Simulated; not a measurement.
# Optical response of a layer of Bi2TeS2 (model structure)

Wanted: the polarisability per area and the absorbance of a Bi2TeS2 (model structure) sheet. The structure is a model built here, which may or may not match a known phase.

Main program and level: unnamed code; DFT, PBE, plane-wave PAW, default files, scalar-relativistic, independent-particle optical response without local fields.

**1. Starting point**

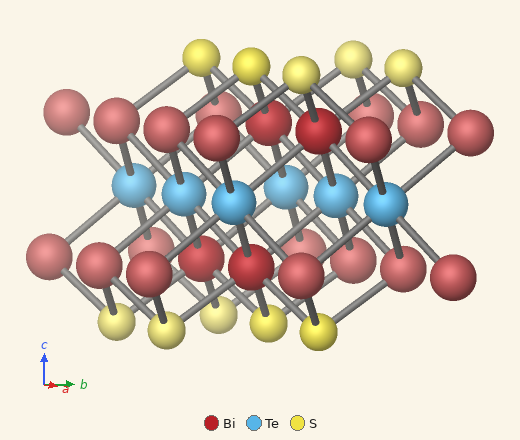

Start, viewed from the side, with the c axis up; bismuth red, tellurium blue, sulfur yellow. 2×1×1 cells are drawn. Some periodic images of atoms are drawn too.

The cell holds 5 atoms: 2 Bi, 1 Te and 2 S. Its edges and angles: a = 4.015 Å, b = 4.015 Å, c = 37.419 Å, α = 90.0°, β = 90.0°, γ = 60.0°. All Se replaced by S in a single layer of Bi2TeSe2. Vacuum lies along c. The height across the vacuum is the one that the program set for its solve, not the one typed.

**2. Relaxation**

The structure was built or cut out here, so it is relaxed before any spectrum is computed.

This step: DFT, PBE, plane-wave PAW, default files, scalar-relativistic, relaxation.

input.yaml

```yaml
crystal:
  lattice:
    - [4.01543175, 0.0, 0.0]
    - [2.00771588, 3.4774659, 0.0]
    - [0.0, 0.0, 23.09388827]
  atoms:
    - { symbol: Bi, position: [0.33333333, 0.33333333, 0.42160734] }
    - { symbol: Bi, position: [0.66666667, 0.66666667, 0.57839266] }
    - { symbol: Te, position: [0.0, 0.0, 0.5] }
    - { symbol: S, position: [0.33333333, 0.33333333, 0.64743536] }
    - { symbol: S, position: [0.66666667, 0.66666667, 0.35256464] }
  periodic: [true, true, false]
kpoints:
  mp_grid: { grid: [8, 8, 1] }
scf:
  occupations: { method: fermi_dirac, width: 0.05 }
hamiltonian:
  xc: pbe
  pseudopotentials: { kind: paw }
output:
  forces: true
  stress: true
relax:
  f_tol: 0.02
  max_steps: 50
  cell: {}
```

Command:

```console
dft run input.yaml --threads 4 --pin off --max-ram 8192MiB --backend cpu --events-out ev --progress --plain --runs-dir out
```

Numbers of over 12 decimals in the logs are rounded to 6 here.

What it wrote:

```text
Warning: crystal.periodic: the lattice vector that does not repeat stood 0.000° off the slab's normal, 23.094 Å along it as the deck builds it. The run solves the slab on a vector along the normal, 37.419 Å long, with every atom where it was (on the deck's vector they left 16.28 Å outside them, and the widest stretch free of ions among them is 1.81 Å). A fractional position that the run reports is one of the run's ce [...]
crystal.periodic: the lattice vector that does not repeat stood 0.000° off the slab's normal, 23.094 Å along it as the deck builds it. The run solves the slab on a vector along the normal, 37.419 Å long, with every atom where it was (on the deck's vector they left 16.28 Å outside them, and the widest stretch free of ions among them is 1.81 Å). A fractional position that the run reports is one of the run's cell, which [...]
Engine: dft, x86_64-unknown-linux-gnu
Pseudopotentials: kind: paw
Pseudopotential: Bi, paw, valence charge 15, recommended cutoff 420 eV (normal), Bi.paw
Pseudopotential: Te, paw, valence charge 16, recommended cutoff 420 eV (normal), Te.paw
Pseudopotential: S, paw, valence charge 6, recommended cutoff 420 eV (normal), S.paw
Functional definition: PBE
  parameter kappa = 0.804
  parameter beta = 0.066725
  exchange = pbe_x(kappa = kappa, mu = beta*pi^2/3)
  correlation = pbe_c(beta = beta)
Crystal: 5 atoms, lattice volume = 522.507 Å³
Basis set: ecut = 420 eV, 10253 PW (Γ), exchange–correlation on 54×54×512 points (8 copies of the dense FFT grid, shifted against one another)
Bands: 35, of which v1, the nominal top of the filled ones, is band 29 counted from 1 (28 counted from 0)
Symmetry: 12 space group operations
Space group: P-3m1 (ITA 164), of the structure as read, at distance tolerance 8.1e-5 Å
k-points: 10 of 64
Non-local potential: Bi, projectors of the file, l = 0: 2, l = 1: 2, l = 2: 2, l = 3: 2
Non-local potential: Te, projectors of the file, l = 0: 2, l = 1: 2, l = 2: 2, l = 3: 2
Non-local potential: S, projectors of the file, l = 0: 2, l = 1: 2, l = 2: 2
PAW form: soft (Blöchl's): semilocal exchange-correlation on the pseudo side does not see the compensation charge
PAW one-centre angular grid: Bi, 590 points (default); XC on 64 Gauss nodes
PAW one-centre angular grid: Te, 590 points (default); XC on 64 Gauss nodes
PAW one-centre angular grid: S, 110 points (default); XC on 64 Gauss nodes
Initial density: superposition of atomic densities (neutral atoms: chi_scale 0, normalization atom), corrected by the library's trained network
Initial wavefunctions: pseudopotential atomic-orbital guess
Functional: x = pbe(κ = 0.804, μ = 0.219515), c = pbe(β = 0.066725)
SCF iter   1: F=—  HF=-33577.111593 eV  |F-HF|=—  |Δ(HF+E_count)|=         —  Δρ=8.76e-4  dr2=3.29e-2  ethr=1.77e-3  ⟨swp⟩=19.9  Hψ=2811  notcnv=0
preconditioner: auto → Resta (q_TF=auto, 1.891 Å⁻¹)  ε∞=2.0  [insulator: Δε(μ)=1.244 eV  Ē_g=8.775 eV  σ=0.050 eV  W_gap=1.00  n_scr=64 (ndim 8)  ℏωp=8.6 eV  f_vac=0.729  D(μ)=0.00/eV (n_scr^D=0)  ε∞_Penn≈2.0  vacuum switching on, ρ_ref=5.6e-3 e/Å³]
SCF iter   2: F=—  HF=-33577.115948 eV  |F-HF|=—  |Δ(HF+E_count)|=   4.35e-3  Δρ=1.31e-3  dr2=6.57e-2  ethr=5.68e-5  ⟨swp⟩=4.5  Hψ=1053  notcnv=0  defer=11
SCF iter   3: F=—  HF=-33577.109067 eV  |F-HF|=—  |Δ(HF+E_count)|=   6.88e-3  Δρ=2.62e-4  dr2=1.24e-3  ethr=5.68e-5  ⟨swp⟩=2.4  Hψ=485  notcnv=0  defer=11
SCF iter   4: F=—  HF=-33577.109218 eV  |F-HF|=—  |Δ(HF+E_count)|=   1.51e-4  Δρ=1.28e-4  dr2=9.12e-5  ethr=2.14e-6  ⟨swp⟩=3.3  Hψ=705  notcnv=0  defer=11
SCF iter   5: F=—  HF=-33577.109460 eV  |F-HF|=—  |Δ(HF+E_count)|=   2.43e-4  Δρ=3.99e-5  dr2=6.17e-6  ethr=1.57e-7  ⟨swp⟩=3.1  Hψ=714  notcnv=0  defer=11
SCF iter   6: F=—  HF=-33577.109479 eV  |F-HF|=—  |Δ(HF+E_count)|=   1.86e-5  Δρ=9.23e-6  dr2=6.02e-7  ethr=1.06e-8  ⟨swp⟩=3.5  Hψ=738  notcnv=0  defer=11
SCF iter   7: F=-33577.109479 eV  HF=-33577.109479 eV  |F-HF|=5.36e-8  |Δ(HF+E_count)|=   1.42e-7  Δρ=2.16e-6  dr2=2.35e-8  ethr=1.72e-10  ⟨swp⟩=8.0  Hψ=1928  notcnv=0
SCF 1 converged in 7 iterations: F = -33577.109479 eV  dr2 = 2.35e-8
  greatest PAW one-centre occupation: 0.998 electrons in one spin orbital (limit 2), on the Te atom at site 2 (counted from 0), in its partial waves of l = 2
relax step   1: F+E_penalty+E_count = -33577.10947897 eV  Δ(F+E_penalty+E_count) = +0.000e0 eV  max|allowed force component| = 3.572e0 eV/Å  Δτ_max = 0.0000 Å  P = +9.149 N/m  Ω = 522.507 Å³  fix = [c, alpha, beta]  reactions: c +0.000 N/m  (7 SCF iters, dr2 threshold 1.00e-7 eV, accepted)
Crystal: 5 atoms, lattice volume = 531.711 Å³
Basis set: ecut = 420 eV, 10349 PW (Γ), exchange–correlation on 54×54×512 points (8 copies of the dense FFT grid, shifted against one another)
Initial density: handed on by an earlier stage of this run
Initial wavefunctions: those handed on with the density
iter 1 solved again at ethr=1.11e-3 eV; its pass at ethr=3.10e-3 eV (dr2=6.43e-1 eV) is discarded
SCF iter   1: F=—  HF=-33578.195750 eV  |F-HF|=—  |Δ(HF+E_count)|=         —  Δρ=3.78e-3  dr2=6.49e-1  ethr=1.11e-3  ⟨swp⟩=1.7  Hψ=2869  notcnv=0
preconditioner: auto → Resta (q_TF=auto, 1.886 Å⁻¹)  ε∞=1.9  [insulator: Δε(μ)=1.386 eV  Ē_g=8.796 eV  σ=0.050 eV  W_gap=1.00  n_scr=64 (ndim 8)  ℏωp=8.5 eV  f_vac=0.728  D(μ)=0.00/eV (n_scr^D=0)  ε∞_Penn≈1.9  vacuum switching on, ρ_ref=5.6e-3 e/Å³]
SCF iter   2: F=—  HF=-33578.190295 eV  |F-HF|=—  |Δ(HF+E_count)|=   5.46e-3  Δρ=5.25e-3  dr2=7.72e-1  ethr=1.11e-3  ⟨swp⟩=5.0  Hψ=759  notcnv=0
SCF iter   3: F=—  HF=-33578.095294 eV  |F-HF|=—  |Δ(HF+E_count)|=   9.50e-2  Δρ=1.61e-3  dr2=2.21e-2  ethr=1.11e-3  ⟨swp⟩=3.7  Hψ=598  notcnv=0  defer=12
SCF iter   4: F=—  HF=-33578.092150 eV  |F-HF|=—  |Δ(HF+E_count)|=   3.14e-3  Δρ=4.88e-4  dr2=1.44e-3  ethr=3.81e-5  ⟨swp⟩=3.6  Hψ=747  notcnv=0  defer=12
SCF iter   5: F=—  HF=-33578.092427 eV  |F-HF|=—  |Δ(HF+E_count)|=   2.76e-4  Δρ=1.69e-4  dr2=1.27e-4  ethr=2.48e-6  ⟨swp⟩=3.2  Hψ=690  notcnv=0  defer=12
SCF iter   6: F=—  HF=-33578.092712 eV  |F-HF|=—  |Δ(HF+E_count)|=   2.85e-4  Δρ=3.11e-5  dr2=5.70e-6  ethr=2.19e-7  ⟨swp⟩=2.9  Hψ=720  notcnv=0  defer=12
SCF iter   7: F=-33578.092716 eV  HF=-33578.092716 eV  |F-HF|=2.68e-7  |Δ(HF+E_count)|=   3.76e-6  Δρ=8.36e-6  dr2=2.91e-7  ethr=8.62e-10  ⟨swp⟩=6.0  Hψ=2169  notcnv=0
SCF 2 converged in 7 iterations: F = -33578.092716 eV  dr2 = 2.91e-7
relax step   2: F+E_penalty+E_count = -33578.09271615 eV  Δ(F+E_penalty+E_count) = -9.832e-1 eV  max|allowed force component| = 9.103e-1 eV/Å  Δτ_max = 0.1949 Å  P = +6.737 N/m  Ω = 531.711 Å³  energy of the carried Pulay correction = -4.197e-4 eV  fix = [c, alpha, beta]  reactions: c +0.000 N/m  (7 SCF iters, dr2 threshold 5.00e-7 eV, accepted)
Crystal: 5 atoms, lattice volume = 545.263 Å³
Basis set: ecut = 420 eV, 10541 PW (Γ), exchange–correlation on 54×54×512 points (8 copies of the dense FFT grid, shifted against one another)
iter 1 solved again at ethr=2.45e-4 eV; its pass at ethr=3.10e-3 eV (dr2=1.42e-1 eV) is discarded
SCF iter   1: F=—  HF=-33578.449481 eV  |F-HF|=—  |Δ(HF+E_count)|=         —  Δρ=3.17e-3  dr2=1.42e-1  ethr=2.45e-4  ⟨swp⟩=2.2  Hψ=2601  notcnv=0
preconditioner: auto → Resta (q_TF=auto, 1.878 Å⁻¹)  ε∞=2.0  [insulator: Δε(μ)=1.511 eV  Ē_g=8.429 eV  σ=0.050 eV  W_gap=1.00  n_scr=64 (ndim 8)  ℏωp=8.4 eV  f_vac=0.719  D(μ)=0.00/eV (n_scr^D=0)  ε∞_Penn≈2.0  vacuum switching on, ρ_ref=5.2e-3 e/Å³]
SCF iter   2: F=—  HF=-33578.440793 eV  |F-HF|=—  |Δ(HF+E_count)|=   8.69e-3  Δρ=2.67e-3  dr2=1.24e-1  ethr=2.45e-4  ⟨swp⟩=3.7  Hψ=633  notcnv=0
SCF iter   3: F=—  HF=-33578.430608 eV  |F-HF|=—  |Δ(HF+E_count)|=   1.02e-2  Δρ=1.29e-3  dr2=2.47e-2  ethr=2.14e-4  ⟨swp⟩=3.7  Hψ=646  notcnv=0  defer=5
SCF iter   4: F=—  HF=-33578.429026 eV  |F-HF|=—  |Δ(HF+E_count)|=   1.58e-3  Δρ=5.94e-4  dr2=2.80e-3  ethr=4.25e-5  ⟨swp⟩=2.1  Hψ=482  notcnv=0  defer=5
SCF iter   5: F=—  HF=-33578.429453 eV  |F-HF|=—  |Δ(HF+E_count)|=   4.27e-4  Δρ=1.57e-4  dr2=8.99e-5  ethr=4.83e-6  ⟨swp⟩=2.7  Hψ=567  notcnv=0  defer=5
SCF iter   6: F=—  HF=-33578.429703 eV  |F-HF|=—  |Δ(HF+E_count)|=   2.50e-4  Δρ=4.22e-5  dr2=1.28e-5  ethr=1.55e-7  ⟨swp⟩=2.8  Hψ=694  notcnv=0  defer=5
SCF iter   7: F=—  HF=-33578.429701 eV  |F-HF|=—  |Δ(HF+E_count)|=   2.46e-6  Δρ=9.67e-6  dr2=5.50e-7  ethr=2.22e-8  ⟨swp⟩=3.0  Hψ=740  notcnv=0  defer=5
SCF iter   8: F=-33578.429701 eV  HF=-33578.429701 eV  |F-HF|=1.10e-9  |Δ(HF+E_count)|=   6.29e-8  Δρ=3.82e-6  dr2=6.45e-8  ethr=8.62e-10  ⟨swp⟩=7.1  Hψ=1760  notcnv=0
SCF 3 converged in 8 iterations: F = -33578.429701 eV  dr2 = 6.45e-8
relax step   3: F+E_penalty+E_count = -33578.42970092 eV  Δ(F+E_penalty+E_count) = -3.370e-1 eV  max|allowed force component| = 3.152e-1 eV/Å  Δτ_max = 0.1758 Å  P = +2.259 N/m  Ω = 545.263 Å³  energy of the carried Pulay correction = -1.024e-3 eV  fix = [c, alpha, beta]  reactions: c +0.000 N/m  (8 SCF iters, dr2 threshold 5.00e-7 eV, accepted)
[...]
relax step   4: F+E_penalty+E_count = -33578.47962458 eV  Δ(F+E_penalty+E_count) = -4.992e-2 eV  max|allowed force component| = 6.905e-2 eV/Å  Δτ_max = 0.0296 Å  P = +0.507 N/m  Ω = 563.795 Å³  energy of the carried Pulay correction = -1.827e-3 eV  fix = [c, alpha, beta]  reactions: c +0.000 N/m  (7 SCF iters, dr2 threshold 5.00e-7 eV, accepted)
[...]
relax step   5: F+E_penalty+E_count = -33578.48235837 eV  Δ(F+E_penalty+E_count) = -2.734e-3 eV  max|allowed force component| = 8.737e-3 eV/Å  Δτ_max = 0.0084 Å  P = +0.033 N/m  Ω = 569.282 Å³  energy of the carried Pulay correction = -2.060e-3 eV  fix = [c, alpha, beta]  reactions: c +0.000 N/m  (6 SCF iters, dr2 threshold 2.98e-7 eV, accepted)
Basis set: ecut = 420 eV, 10967 PW (Γ), exchange–correlation on 60×60×512 points (8 copies of the dense FFT grid, shifted against one another)
Initial wavefunctions: pseudopotential atomic-orbital guess (no wavefunctions were taken with the density)
iter 1 solved again at ethr=2.16e-7 eV; its pass at ethr=3.10e-3 eV (dr2=1.25e-4 eV) is discarded
SCF iter   1: F=—  HF=-33578.475599 eV  |F-HF|=—  |Δ(HF+E_count)|=         —  Δρ=2.31e-4  dr2=8.82e-6  ethr=2.16e-7  ⟨swp⟩=7.0  Hψ=4141  notcnv=0
preconditioner: auto → Resta (q_TF=auto, 1.865 Å⁻¹)  ε∞=2.0  [insulator: Δε(μ)=1.239 eV  Ē_g=8.275 eV  σ=0.050 eV  W_gap=1.00  n_scr=76 (ndim 8)  ℏωp=8.2 eV  f_vac=0.721  D(μ)=0.00/eV (n_scr^D=0)  ε∞_Penn≈2.0  vacuum switching on, ρ_ref=5.0e-3 e/Å³]
SCF iter   2: F=—  HF=-33578.481547 eV  |F-HF|=—  |Δ(HF+E_count)|=   5.95e-3  Δρ=1.16e-4  dr2=2.85e-6  ethr=1.52e-8  ⟨swp⟩=4.0  Hψ=840  notcnv=0
SCF iter   3: F=—  HF=-33578.483826 eV  |F-HF|=—  |Δ(HF+E_count)|=   2.28e-3  Δρ=3.11e-5  dr2=7.49e-6  ethr=4.91e-9  ⟨swp⟩=3.2  Hψ=620  notcnv=0  recentre
SCF iter   4: F=—  HF=-33578.484049 eV  |F-HF|=—  |Δ(HF+E_count)|=   2.22e-4  Δρ=8.54e-6  dr2=6.38e-8  ethr=4.91e-9  ⟨swp⟩=3.0  Hψ=502  notcnv=0
SCF iter   5: F=—  HF=-33578.484087 eV  |F-HF|=—  |Δ(HF+E_count)|=   3.79e-5  Δρ=1.36e-6  dr2=5.30e-9  ethr=1.10e-10  ⟨swp⟩=3.4  Hψ=696  notcnv=0
SCF iter   6: F=—  HF=-33578.484088 eV  |F-HF|=—  |Δ(HF+E_count)|=   1.57e-6  Δρ=2.79e-7  dr2=7.24e-10  ethr=9.14e-12  ⟨swp⟩=2.9  Hψ=710  notcnv=0
SCF iter   7: F=—  HF=-33578.484088 eV  |F-HF|=—  |Δ(HF+E_count)|=   6.87e-8  Δρ=1.19e-7  dr2=6.69e-11  ethr=1.25e-12  ⟨swp⟩=2.9  Hψ=758  notcnv=0
SCF iter   8: F=-33578.484088 eV  HF=-33578.484088 eV  |F-HF|=7.28e-11  |Δ(HF+E_count)|=   4.90e-8  Δρ=1.97e-8  dr2=2.49e-12  ethr=1.00e-12  ⟨swp⟩=9.9  Hψ=2401  notcnv=0
SCF 6 converged in 8 iterations: F = -33578.484088 eV  dr2 = 2.49e-12
relax step   6: F+E_penalty+E_count = -33578.48408821 eV  Δ(F+E_penalty+E_count) = -1.730e-3 eV  max|allowed force component| = 8.823e-3 eV/Å  Δτ_max = 0.0000 Å  P = +0.026 N/m  Ω = 569.282 Å³  fix = [c, alpha, beta]  reactions: c +0.000 N/m  stress off target by 2.57e-2 N/m on what of the cell is left free  SCF on the basis re-selected at this cell (its energy is not comparable with the rows above)  (8 SCF iters)
basis re-selected at this cell: Δ(F+E_penalty+E_count) = -1.730e-3 eV, ΔP = -0.007 N/m vs the last step (what re-selecting the basis moved, of the pressure what is left beyond the Pulay correction that the steps carried, after the strain that the cell walked since its last selection, with what the two solves' SCF thresholds leave and, on support functions, any second-order correction that the steps lacked; it is no measure of the basis error at this ecutwfc). The dense FFT grid was sized anew with the basis: this SCF ran on 30×30×256 points, the steps before it on 27×27×256, so part of this shift can come from that change (see relax.cell in the input reference). [rest of the remark cut]
SCF converged after 8 iterations
Free energy (F): -33578.484088 eV
Harris-Foulkes:  -33578.484088 eV  (|F-HF|=7.28e-11)
Internal energy: -33578.484088 eV  (E = F + TS)
E sigma→0 (E₀):  -33578.484088 eV
Entropy (-TS):   -0.000000 eV (-0.000 meV/atom)
Fermi energy:    -5.595002 eV
--- Per-component energies (eV) ---
  E_band       = -1313.270682
  E_kinetic    = 992.198083
  E_local      = -138681.917740  (includes V_loc(G=0)·N_el)
  E_nonlocal   = 871.286082
  E_hartree    = 68516.725579
  E_xc         = -620.652051
  E_vxc        = -566.318748  (∫ρ·V_xc dr)
  E_paw        = -27188.514722  (= ΣΔE_a)
  E_vpaw       = -961.968270  (= ΣTr[D̂ρ^β])
  E_aug_tail   = -0.001031  (compensation charges beyond the density's cutoff)
  E_ewald      = 62532.391712
  E_smearing   = -0.000000  (= −TS)
  E_closure    = 0.000000  (closes the sum)
  Σ components = -33578.484088   (vs F -33578.484088, Δ=0.00e0)
--- Forces (eV/Å), atoms counted from 1 ---
  atom   1  Bi    -0.00000000     0.00000000    -0.00882261
  atom   2  Bi     0.00000000    -0.00000000     0.00882261
  atom   3  Te     0.00000000     0.00000000     0.00000000
  atom   4  S     -0.00000000     0.00000000    -0.00283639
  atom   5  S      0.00000000     0.00000000     0.00283639
  max |Σ_I F_I| component: 3.70e-17 eV/Å
--- 2D stress c σ (N/m, compression-positive) ---
        0.025734      -0.000000      -0.000000
       -0.000000       0.025734      -0.000000
       -0.000000      -0.000000       0.000000
  P = ½ c Tr σ = 0.0257 N/m
--- Relaxed structure (5 steps of the walk, 5 accepted, 1 SCFs on fresh bases) ---
  F+E_penalty+E_count = -33578.48408821 eV   max|allowed force component| = 8.823e-3 eV/Å   (the final SCF, on the basis selected at the relaxed cell)
  cell:  # Å, volume = 569.2825 Å³
    - [4.191313, -3.013194424470942e-9, 0]
    - [2.095656, 3.629783, 0]
    - [0, 0, 37.419423]
  atoms:
    - { symbol: Bi, position: [0.333333, 0.333333, 0.250328] }
    - { symbol: Bi, position: [0.666667, 0.666667, 0.366836] }
    - { symbol: Te, position: [0, 0, 0.308582] }
    - { symbol: S, position: [0.333333, 0.333333, 0.402859] }
    - { symbol: S, position: [0.666667, 0.666667, 0.214304] }
```

The job ended after 19 s (4 threads of Intel Xeon Platinum 8488C (Sapphire Rapids), shared host; peak memory 1.1 GiB; 66 s of CPU time).

With the open boundary the program solves in a cell lengthened to 37.4 Å along the normal; volumes below are of that cell.

Relaxation path:

| step | energy less that of the first step (eV) | largest force component (eV/Å) | volume (Å³) |
| --- | --- | --- | --- |
| 1 | 0.0000 | 3.5717 | 522.51 |
| 2 | -0.9832 | 0.9103 | 531.71 |
| 3 | -1.3202 | 0.3152 | 545.26 |
| 4 | -1.3701 | 0.0691 | 563.79 |
| 5 | -1.3729 | 0.0087 | 569.28 |
| 6* | -1.3746 | 0.0088 | 569.28 |

Relaxation steps marked * repeat the geometry before them on a plane-wave basis chosen anew for their cell, so energy and pressure can jump there.

Forces are held to the 12 operations that the run works with; a distortion that breaks them can't arise in this run.

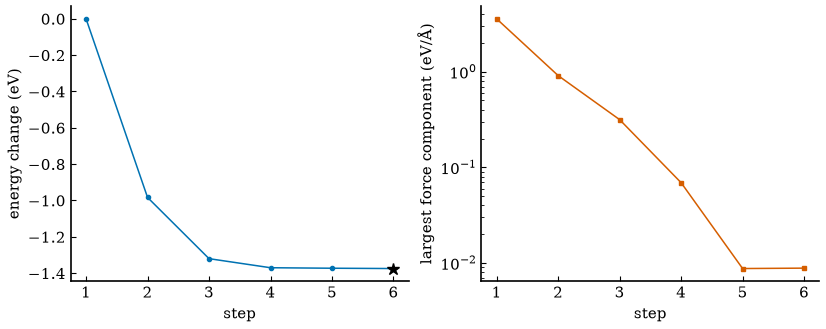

Energy and largest force along the relaxation. Stars mark steps on a basis chosen anew.

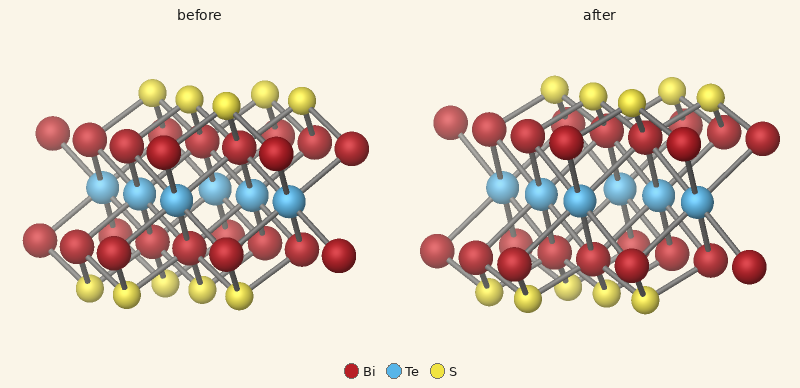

Before and after, at one scale.

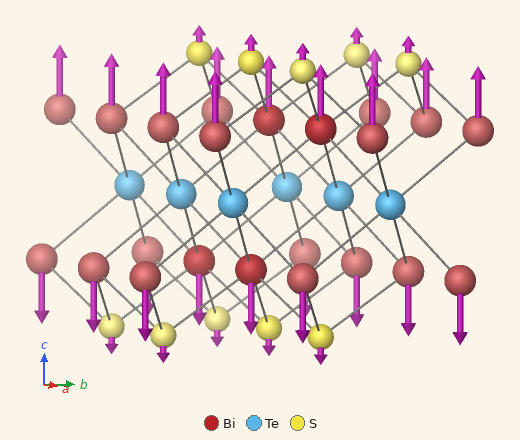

Displacements in the relaxation, exaggerated, measured against the changing cell; the longest in the cell stands for 0.37 Å. 2×1×1 cells are drawn. Some periodic images of atoms are drawn too.

| cell as run | before | after | change |
| --- | --- | --- | --- |
| a (Å) | 4.015 | 4.191 | +4.4 % |
| b (Å) | 4.015 | 4.191 | +4.4 % |

The atoms that moved most (Å, along periodic axes as changes of fractional coordinates times the final cell, across vacuum about the mean position):

| atom | dx | dy | dz | length |
| --- | --- | --- | --- | --- |
| Bi2 | 0.000 | 0.000 | 0.369 | 0.369 |
| Bi1 | 0.000 | 0.000 | -0.369 | 0.369 |
| S4 | 0.000 | 0.000 | 0.123 | 0.123 |
| S5 | 0.000 | 0.000 | -0.123 | 0.123 |

The relaxed structure:

```xyz
5
Lattice="4.1913 0.0000 0.0000 2.0957 3.6298 0.0000 0.0000 0.0000 37.4194" Properties=species:S:1:pos:R:3
Bi    2.0957    1.2099    9.3671
Bi    4.1913    2.4199   13.7268
Te    0.0000    0.0000   11.5469
S     2.0957    1.2099   15.0747
S     4.1913    2.4199    8.0191
```

The relaxation ends with a largest force component of 0.0088 eV/Å.

[end of part 1 of 2]

[Logs are printed without paths, hosts, clocks, repeated set-up lines and the standing remarks that a program may print on its own settings, such as how far it seeks lower states.]

[Hosts, paths, dates, database ids (printed as entryN), source tags and the programs' standing remarks are cut or masked in the printed files.]
